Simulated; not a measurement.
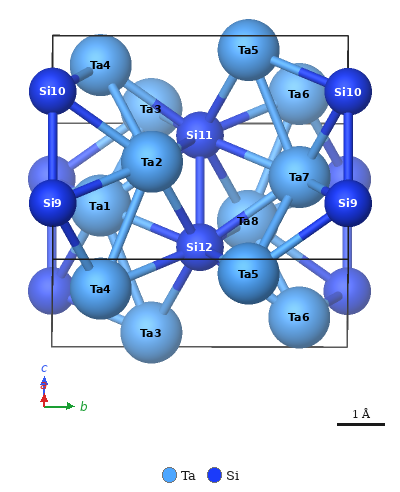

The input geometry (ball-and-stick view of the cell of the calculation, seen at an oblique angle; atoms are numbered from 1 in the order of the input).

Single-point calculation, with input and output: Ta₂Si

- system: Ta₂Si (12 atoms in the cell)
- method: DFT, PBE, plane waves, PAW, no spin polarisation

The structure derives from a Materials Project entry. Some settings of this run were made unusual or wrong on purpose. Figures and captions count atoms from 1; the log counts them from 0 in places.

Input file:
```yaml
crystal:
  lattice:
    - [6.3165127245, 0.0, 0.0]
    - [0.0, 6.3165127245, 0.0]
    - [0.0, 0.0, 5.0036755512]
  atoms:
    - { symbol: Ta, position: [0.3364995344, 0.1635004656, 0.5] }
    - { symbol: Ta, position: [0.8364995344, 0.3364995344, 0.5] }
    - { symbol: Ta, position: [0.1635004656, 0.3364995344, 0.0] }
    - { symbol: Ta, position: [0.6635004656, 0.1635004656, 0.0] }
    - { symbol: Ta, position: [0.8364995344, 0.6635004656, 0.0] }
    - { symbol: Ta, position: [0.3364995344, 0.8364995344, 0.0] }
    - { symbol: Ta, position: [0.6635004656, 0.8364995344, 0.5] }
    - { symbol: Ta, position: [0.1635004656, 0.6635004656, 0.5] }
    - { symbol: Si, position: [0.0, 0.0, 0.25] }
    - { symbol: Si, position: [0.0, 0.0, 0.75] }
    - { symbol: Si, position: [0.5, 0.5, 0.75] }
    - { symbol: Si, position: [0.5, 0.5, 0.25] }
basis:
  ecutwfc: "120 eV"
kpoints:
  mp_grid: { grid: [6, 6, 8] }
hamiltonian:
  xc: pbe
scf:
  occupations: { method: gaussian, width: 0.1 }
  max_iter: 75
output:
  forces: true
  eigenvalues: true
  stress: true
```

Machine: 1 thread of AMD EPYC (Zen 3), 32 GiB of memory available, shared host.

Run as:
```bash
dft run input.yaml --threads 1 --pin off --max-ram 2560MiB --backend cpu --events-out ev --progress --plain --runs-dir out
```

The program's output:
```
Warning: basis.ecutwfc = 120 eV is below the records' recommended 420 eV, and the density's cutoff is lower with it unless basis.ecutrho_ratio is high enough to keep the records' density cutoff: compare with a run at a higher cutoff
Engine: dft, x86_64-unknown-linux-gnu
Pseudopotentials: kind: paw
Pseudopotential: Ta, paw, valence charge 13, recommended cutoff 420 eV (normal), Ta.paw
Pseudopotential: Si, paw, valence charge 4, recommended cutoff 420 eV (normal), Si.paw
Functional definition: PBE
  parameter kappa = 0.804
  parameter beta = 0.06672455060314922
  exchange = pbe_x(kappa = kappa, mu = beta*pi^2/3)
  correlation = pbe_c(beta = beta)
Crystal: 12 atoms, lattice volume = 199.638 Å³
Basis set: ecut = 120 eV, 609 PW (Γ), exchange–correlation on 48×48×36 points (8 copies of the dense FFT grid, shifted against one another)
Bands: 72, of which v1, the nominal top of the filled ones, is band 60 counted from 1 (59 counted from 0)
Symmetry: 32 space group operations
Space group: I4/mcm (ITA 140), of the structure as read, at distance tolerance 5.8e-5 Å
k-points: 50 of 288
Non-local potential: Ta, projectors of the file, l = 0: 3, l = 1: 2, l = 2: 2, l = 3: 1
Non-local potential: Si, projectors of the file, l = 0: 2, l = 1: 2, l = 2: 2
PAW form: soft (Blöchl's): semilocal exchange-correlation on the pseudo side does not see the compensation charge
PAW one-centre angular grid: Ta, 590 points (default); XC on 64 Gauss nodes
PAW one-centre angular grid: Si, 110 points (default); XC on 64 Gauss nodes
Initial density: superposition of atomic densities (neutral atoms: chi_scale 0, normalization atom), corrected by the library's trained network
Initial wavefunctions: pseudopotential atomic-orbital guess
Functional: x = pbe(κ = 0.804, μ = 0.2195149727645171), c = pbe(β = 0.06672455060314922)
SCF iter   1: F=—  HF=-81840.419240 eV  |F-HF|=—  |Δ(HF+E_count)|=         —  Δρ=1.74e-1  dr2=4.21e1  ethr=1.77e-3  ⟨swp⟩=6.0  Hψ=13860  notcnv=0
preconditioner: auto → Kerker (q_TF=auto, 2.506 Å⁻¹)  [metal: Δε(μ)=0.012 eV  Ē_g=5.850 eV  σ=0.100 eV  W_gap=0.07  n_scr=46 (ndim 8)  ℏωp=19.7 eV  f_vac=0.000  D(μ)=6.52/eV (n_scr^D=46)]
SCF iter   2: F=—  HF=-81824.110007 eV  |F-HF|=—  |Δ(HF+E_count)|=    1.63e1  Δρ=1.02e-1  dr2=1.41e1  ethr=1.77e-3  ⟨swp⟩=2.2  Hψ=7547  notcnv=0  defer=223
SCF iter   3: F=—  HF=-81816.040228 eV  |F-HF|=—  |Δ(HF+E_count)|=    8.07e0  Δρ=8.41e-3  dr2=1.31e-1  ethr=1.77e-3  ⟨swp⟩=3.0  Hψ=6968  notcnv=0  defer=223
SCF iter   4: F=—  HF=-81815.997648 eV  |F-HF|=—  |Δ(HF+E_count)|=   4.26e-2  Δρ=8.26e-4  dr2=1.97e-3  ethr=1.10e-4  ⟨swp⟩=2.2  Hψ=5509  notcnv=0  defer=204
SCF iter   5: F=—  HF=-81815.997104 eV  |F-HF|=—  |Δ(HF+E_count)|=   5.45e-4  Δρ=1.13e-4  dr2=2.44e-5  ethr=1.64e-6  ⟨swp⟩=2.0  Hψ=4812  notcnv=0  defer=204
SCF iter   6: F=—  HF=-81815.979220 eV  |F-HF|=—  |Δ(HF+E_count)|=   1.79e-2  Δρ=7.94e-5  dr2=9.94e-6  ethr=2.03e-8  ⟨swp⟩=2.1  Hψ=6057  notcnv=0  defer=204
SCF iter   7: F=—  HF=-81815.979218 eV  |F-HF|=—  |Δ(HF+E_count)|=   1.99e-6  Δρ=3.86e-5  dr2=2.42e-6  ethr=8.28e-9  ⟨swp⟩=1.0  Hψ=3392  notcnv=0  defer=204
SCF iter   8: F=-81815.979217 eV  HF=-81815.979217 eV  |F-HF|=4.69e-9  |Δ(HF+E_count)|=   6.80e-7  Δρ=2.08e-6  dr2=9.54e-9  ethr=8.33e-11  ⟨swp⟩=9.3  Hψ=14309  notcnv=0
SCF 1 converged in 8 iterations: F = -81815.979217 eV  dr2 = 9.54e-9
  greatest PAW one-centre occupation: 1.111 electrons in one spin orbital (limit 2), on the Ta atom at site 7 (counted from 0), in its partial waves of l = 1
```

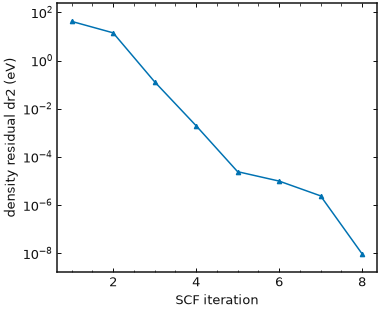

Convergence of the self-consistent field: density residual dr2 against the SCF iteration. The residual falls at every step.

```
SCF converged after 8 iterations
Free energy (F): -81815.979217 eV
Harris-Foulkes:  -81815.979217 eV  (|F-HF|=4.69e-9)
Internal energy: -81815.934445 eV  (E = F + TS)
E sigma→0 (E₀):  -81815.956831 eV
Entropy (-TS):   -0.044772 eV (-3.731 meV/atom)
Fermi energy:    17.197656 eV
--- Per-component energies (eV) ---
  E_band       = -1026.904280
  E_kinetic    = 2874.302823
  E_local      = -4586.332282  (includes V_loc(G=0)·N_el)
  E_nonlocal   = 211.359048
  E_hartree    = 1542.085909
  E_xc         = -1896.168395
  E_vxc        = -1747.427570  (∫ρ·V_xc dr)
  E_paw        = -69160.644021  (= ΣΔE_a)
  E_vpaw       = -863.187127  (= ΣTr[D̂ρ^β])
  E_aug_tail   = 0.208703  (compensation charges beyond the density's cutoff)
  E_ewald      = -10800.746229
  E_smearing   = -0.044772  (= −TS)
  E_closure    = 0.000000  (closes the sum)
  Σ components = -81815.979217   (vs F -81815.979217, Δ=0.00e0)
--- Forces (eV/Å), atoms counted from 1 ---
  atom   1  Ta     0.33431895    -0.33431895    -0.00000000
  atom   2  Ta     0.33431895     0.33431895    -0.00000000
  atom   3  Ta    -0.33431895     0.33431895     0.00000000
  atom   4  Ta    -0.33431895    -0.33431895     0.00000000
  atom   5  Ta     0.33431895    -0.33431895    -0.00000000
  atom   6  Ta     0.33431895     0.33431895    -0.00000000
  atom   7  Ta    -0.33431895     0.33431895     0.00000000
  atom   8  Ta    -0.33431895    -0.33431895     0.00000000
  atom   9  Si     0.00000000     0.00000000     0.00000000
  atom  10  Si    -0.00000000     0.00000000    -0.00000000
  atom  11  Si     0.00000000     0.00000000     0.00000000
  atom  12  Si    -0.00000000     0.00000000    -0.00000000
  max |Σ_I F_I| component: 1.67e-16 eV/Å
--- Stress (GPa, compression-positive) ---
      -28.922403       0.000000      -0.000000
        0.000000     -28.922403      -0.000000
       -0.000000      -0.000000     -23.401975
  P = ⅓ Tr σ = -27.0823 GPa (-270.823 kbar)
--- Band table (eV; the first three rows and the last of 50) ---
  k-point 0: bands = ["-56.6639", "-56.6229", "-56.6229", "-56.5684", "-56.5643", "-56.5643", "-56.5568", "-56.5376", "-19.5067", "-19.0126", "-18.9151", "-18.9151", "-18.8596", "-18.8596", "-18.8283", "-18.7620", "-18.7585", "-18.6873", "-18.6521", "-18.6521", "-18.6294", "-18.6294", "-18.3541", "-18.2536", "-18.2429", "-18.1577", "-18.1577", "-18.1335", "-17.8912", "-17.7148", "-17.7148", "-17.6364", "5.2902", "7.3665", "10.0118", "10.2937", "10.9548", "10.9548", "11.9577", "12.3023", "12.5787", "13.0980", "13.0980", "13.8217", "13.8217", "14.1369", "14.7875", "14.9378", "14.9378", "14.9848", "15.0773", "15.0773", "15.1475", "15.7593", "15.9139", "15.9139", "15.9972", "16.0755", "16.8783", "17.1290", "17.1461", "17.3311", "17.7217", "17.7217", "17.8314", "17.9013", "17.9013", "18.4207", "18.4827", "18.4827", "19.9176", "20.2103"]
  k-point 1: bands = ["-56.6310", "-56.6005", "-56.5640", "-56.5640", "-56.5626", "-56.5626", "-56.5410", "-56.5284", "-18.9614", "-18.9579", "-18.9579", "-18.7836", "-18.6999", "-18.6999", "-18.5815", "-18.5618", "-18.4749", "-18.2312", "-18.2308", "-18.2308", "-18.2124", "-18.2089", "-18.1752", "-18.1752", "-18.1522", "-18.1522", "-18.0282", "-17.9548", "-17.9548", "-17.7086", "-17.6659", "-17.2663", "5.4168", "7.5236", "9.7687", "9.7690", "11.0434", "11.0434", "12.4283", "12.4732", "12.8710", "12.8710", "12.9237", "13.9628", "13.9628", "13.9700", "14.3984", "14.9074", "14.9074", "15.1232", "15.1308", "15.1308", "15.7028", "15.7874", "15.9069", "16.1535", "16.1535", "16.5047", "16.9642", "17.1715", "17.1846", "17.6902", "17.7021", "17.7021", "17.8673", "18.2429", "18.2429", "18.4060", "18.4060", "18.6678", "19.7082", "20.3335"]
  k-point 2: bands = ["-56.6321", "-56.6249", "-56.5611", "-56.5565", "-56.5565", "-56.5545", "-56.5545", "-56.5488", "-19.3549", "-19.1486", "-19.1486", "-18.9512", "-18.6964", "-18.6964", "-18.6600", "-18.6279", "-18.4231", "-18.3650", "-18.3650", "-18.3288", "-18.2712", "-18.1975", "-18.1064", "-18.1064", "-18.0496", "-17.8381", "-17.8255", "-17.8255", "-17.8247", "-17.8247", "-17.5153", "-17.4520", "5.7384", "7.6933", "8.7908", "9.2645", "11.2010", "11.2010", "12.5013", "12.5013", "12.8023", "13.3856", "13.5979", "13.7297", "13.8315", "14.1882", "14.1882", "15.0582", "15.0582", "15.2213", "15.2213", "15.2331", "15.7005", "16.1882", "16.1882", "16.2777", "16.2867", "16.4894", "16.5029", "16.6833", "17.3917", "17.3917", "17.4490", "17.7409", "18.0864", "18.0864", "18.4259", "18.7456", "18.7555", "18.7555", "19.3791", "20.2345"]
  k-point 49: bands = ["-56.5477", "-56.5477", "-56.5477", "-56.5477", "-56.5330", "-56.5330", "-56.5330", "-56.5330", "-18.3096", "-18.3096", "-18.3096", "-18.3096", "-18.2984", "-18.2984", "-18.2984", "-18.2984", "-18.1112", "-18.1112", "-18.1112", "-18.1112", "-18.0456", "-18.0456", "-18.0456", "-18.0456", "-17.6014", "-17.6014", "-17.6014", "-17.6014", "-17.3690", "-17.3690", "-17.3690", "-17.3690", "7.7266", "7.7266", "7.7266", "7.7266", "11.7058", "11.7058", "11.7058", "11.7058", "13.8856", "13.8856", "13.8856", "13.8856", "14.8939", "14.8939", "14.8939", "14.8939", "15.3801", "15.3801", "15.3801", "15.3801", "15.4080", "15.4080", "15.4080", "15.4080", "16.2740", "16.2740", "16.2740", "16.2740", "17.8475", "17.8475", "17.8475", "17.8475", "18.9890", "18.9890", "18.9890", "18.9890", "19.8857", "19.8857", "19.8857", "19.8857"]
```

Outcome:

| quantity | value |
| --- | --- |
| outcome | converged |
| space group (tolerance 0.01 Å) | I4/mcm (140) |
| electrons treated | 120 |
| free energy | −81815.9792 eV |
| Fermi energy | 17.198 eV |
| gap on the k-point mesh | none (metallic) |
| pressure | −27.08 GPa |
| largest force (length of the vector) | 0.473 eV/Å |
| wall time | 10 s |
| peak memory | 0.43 GiB |

This input holds a deliberate fault: a cutoff far too low (`basis.ecutwfc`). The plane-wave basis is far from complete, so energies, forces and above all the stress are wrong. The run converged all the same; its numbers are those of the faulty input and shouldn't be used. The program warns: the cutoff is below the recommended one.
